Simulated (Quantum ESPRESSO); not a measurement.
# Phonon branches of Ba

Ba in the cubic space group Fm3̄m; a = 6.006 Å. The phonons were computed with LDA in Quantum ESPRESSO from force constants that density-functional perturbation theory gave on 4 × 4 × 4 wavevectors (a plane-wave cutoff of 857 eV and 12 × 12 × 12 k-points), at the computed lattice constants. The density of states is smoothed a little.

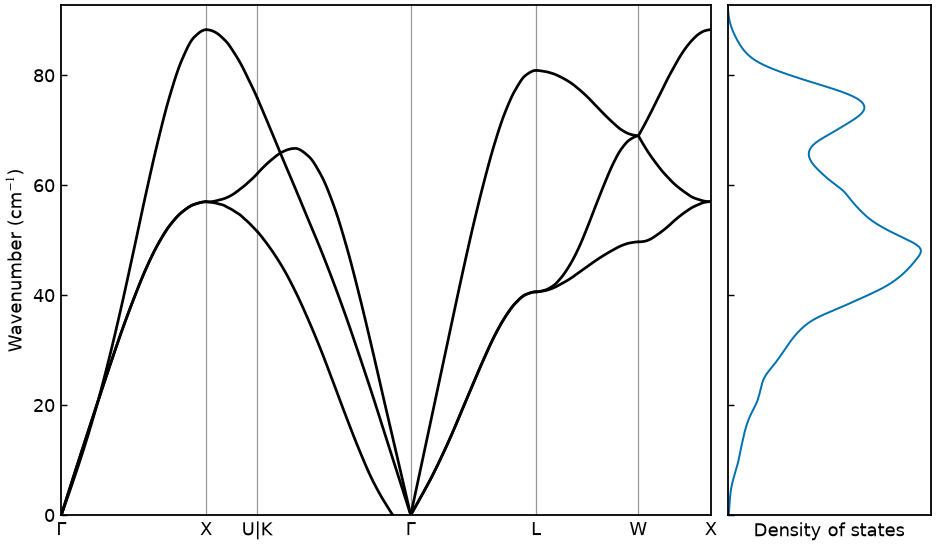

## Questions

1. Which of the acoustic branches coincide along a line from Γ?
2. How many atoms does the primitive cell hold, judging by the number of branches?
3. What is the highest frequency on the path, in cm⁻¹ and in THz?

## Answers

1. Along Γ–L, for example, the two lowest branches coincide: they are the transverse acoustic pair, which reaches 40.6 cm⁻¹ at L.
2. One: there are 3 branches, three for each atom.
3. 88.3 cm⁻¹, which is 2.65 THz.

This is not the usual form of Ba, which has the space group Im3̄m.

Wall times in the study that this comes from, which may hold more runs than are used here (LDA, Ba, 1 atom, k-mesh 12×12×12, cutoff 63 Ry), on shared hosts:

| program | run | q-mesh | hardware | wall time |
| --- | --- | --- | --- | --- |
| Quantum ESPRESSO's pw.x | SCF | – | 4 MPI ranks of Arm Neoverse V1 | 10 s |
| Quantum ESPRESSO's ph.x | phonons by linear response | 4×4×4 | 4 MPI ranks of Arm Neoverse V1 | 55 min |
| Quantum ESPRESSO's matdyn.x | phonon dispersion | 4×4×4 | 1 thread of Arm Neoverse V1 | 0.46 s |

Each time is that of one step. Some steps read the files of earlier runs, which need not all be listed here.

[This study's Quantum ESPRESSO runs used version 7.5.]
